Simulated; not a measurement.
## Field-gradient calculation of LiCu$_{6}$OF$_{11}$ (part 1 of 4)

LiCu$_{6}$OF$_{11}$ (P1, 19 atoms in the cell), computed with DFT, PBE, plane-wave PAW, default files, scalar-relativistic, spin-polarised.

The structure derives from a Materials Project entry. Figures and captions count atoms from 1; the log counts them from 0 in places.

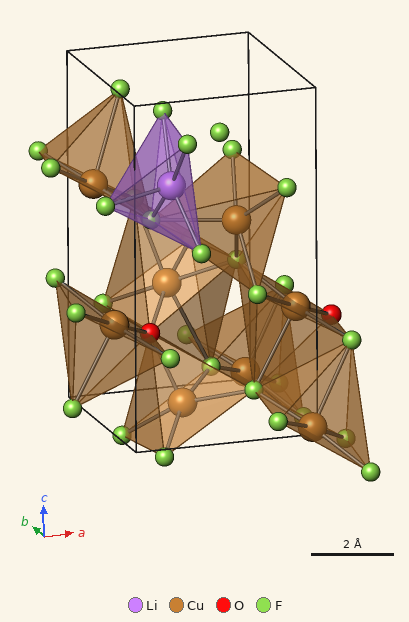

Figure 1. The input geometry (polyhedral view of the cell of the calculation, seen slightly off an axis; polyhedra are completed across the faces of the cell). An atom can appear more than once, as a periodic image.

## Results in brief

| quantity | value |
| --- | --- |
| outcome | converged |
| space group (tolerance 0.01 Å) | P1 (1) |
| electrons treated | 200 |
| free energy | −49410.1789 eV |
| Fermi energy | 5.746 eV |
| net moment of the cell | 2.01 μB |
| integrated absolute moment | 4.41 μB |
| pressure | 0.83 GPa |
| field gradient V_zz (10²¹ V/m²) | Li −0.16, Cu −15.59, Cu 5.38, Cu −14.85, Cu −12.66, Cu 9.55, Cu −13.59, O −17.14 (the first 8 of 19 sites) |
| largest force (length of the vector) | 0.165 eV/Å |
| hardware | 2 threads of Intel Xeon @ 2.50GHz (Skylake/Cascade Lake), 189 GiB of memory available, shared host |
| wall time | 20 min (CPU time 24 min) |
| peak memory | 1.6 GiB |

## Input file
```yaml
crystal:
  lattice:
    - [4.7227227233, 0.0, 0.0]
    - [0.1805057664, 5.4451196265, 0.0]
    - [0.0888805922, 0.1522088813, 8.764653684]
  atoms:
    - { symbol: Li, position: [0.225156, 0.061695, 0.74834] }
    - { symbol: Cu, position: [0.972673, 0.999246, 0.021379], spin: 1.0 }
    - { symbol: Cu, position: [0.443251, 0.504444, 0.040087], spin: 1.0 }
    - { symbol: Cu, position: [0.007875, 0.334695, 0.314893], spin: 1.0 }
    - { symbol: Cu, position: [0.467806, 0.796591, 0.33791], spin: 1.0 }
    - { symbol: Cu, position: [0.651692, 0.24905, 0.596487], spin: 1.0 }
    - { symbol: Cu, position: [0.011337, 0.648215, 0.671101], spin: 1.0 }
    - { symbol: O, position: [0.28071, 0.544391, 0.242366] }
    - { symbol: F, position: [0.749979, 0.268353, 0.097383] }
    - { symbol: F, position: [0.206994, 0.042063, 0.25299] }
    - { symbol: F, position: [0.701158, 0.77581, 0.08748] }
    - { symbol: F, position: [0.706266, 0.089361, 0.404195] }
    - { symbol: F, position: [0.772281, 0.575518, 0.423776] }
    - { symbol: F, position: [0.214429, 0.340188, 0.606166] }
    - { symbol: F, position: [0.30559, 0.834982, 0.584037] }
    - { symbol: F, position: [0.710357, 0.465723, 0.762392] }
    - { symbol: F, position: [0.2405, 0.227882, 0.937778] }
    - { symbol: F, position: [0.827758, 0.969825, 0.725082] }
    - { symbol: F, position: [0.198632, 0.746969, 0.919595] }
magnetization:
  spin_polarized: true
kpoints:
  mp_grid: { grid: [5, 5, 3] }
scf:
  occupations: { method: fermi_dirac, width: 0.02 }
hamiltonian:
  xc: pbe
  pseudopotentials: { kind: paw }
output:
  forces: true
  stress: true
  populations: true
  efg:
    quadrupole_moments_barn: { Li: -0.0401, Cu: -0.22, O: -0.02558 }
    contact_densities: true
  write_density: true
  write_potential: true
  elf: true
  volumetric_format: npy
```

Launch command:
```bash
dft run input.yaml --threads 2 --pin off --max-ram 5120MiB --backend cpu --events-out ev --progress --plain --runs-dir out
```

## Output
```
Engine: dft, x86_64-unknown-linux-gnu
Pseudopotentials: kind: paw
Pseudopotential: Li, paw, valence charge 3, recommended cutoff 420 eV (normal), Li.paw
Pseudopotential: Cu, paw, valence charge 19, recommended cutoff 420 eV (normal), Cu.paw
Pseudopotential: O, paw, valence charge 6, recommended cutoff 420 eV (normal), O.paw
Pseudopotential: F, paw, valence charge 7, recommended cutoff 420 eV (normal), F.paw
Functional definition: PBE
  parameter kappa = 0.804
  parameter beta = 0.06672455060314922
  exchange = pbe_x(kappa = kappa, mu = beta*pi^2/3)
  correlation = pbe_c(beta = beta)
Crystal: 19 atoms, lattice volume = 225.390 Å³
Basis set: ecut = 420 eV, 4391 PW (Γ), exchange–correlation on 64×80×120 points (8 copies of the dense FFT grid, shifted against one another)
Bands: 124, of which v1, the nominal top of the filled ones, is band 100 counted from 1 (99 counted from 0)
Symmetry: 1 space group operations
Space group: P1 (ITA 1), of the structure as read, at distance tolerance 6.1e-5 Å
Magnetic group: BNS 1.1 (UNI 1), of the structure as read, at distance tolerance 6.1e-5 Å
k-points: 38 of 75 (time reversal used)
Non-local potential: Li, projectors of the file, l = 0: 3, l = 1: 2, l = 2: 1
Non-local potential: Cu, projectors of the file, l = 0: 3, l = 1: 2, l = 2: 3, l = 3: 1
Non-local potential: O, projectors of the file, l = 0: 2, l = 1: 2, l = 2: 1
Non-local potential: F, projectors of the file, l = 0: 2, l = 1: 2, l = 2: 1
PAW form: soft (Blöchl's): semilocal exchange-correlation on the pseudo side does not see the compensation charge
PAW one-centre angular grid: Li, 110 points (default); XC on 64 Gauss nodes
PAW one-centre angular grid: Cu, 590 points (default); XC on 64 Gauss nodes
PAW one-centre angular grid: O, 110 points (default); XC on 64 Gauss nodes
PAW one-centre angular grid: F, 110 points (default); XC on 64 Gauss nodes
Initial density: superposition of atomic densities (chi_scale 0.1, normalization cell, long waves 9 % of neutral atoms (reshape's long-wave potential 1.09 eV rms, cloud 1.89 Å wide))
Starting moments: Σ|m| = 6 μB on 6 of 19 sites
Initial wavefunctions: pseudopotential atomic-orbital guess
Functional: x = pbe(κ = 0.804, μ = 0.2195149727645171), c = pbe(β = 0.06672455060314922)
```
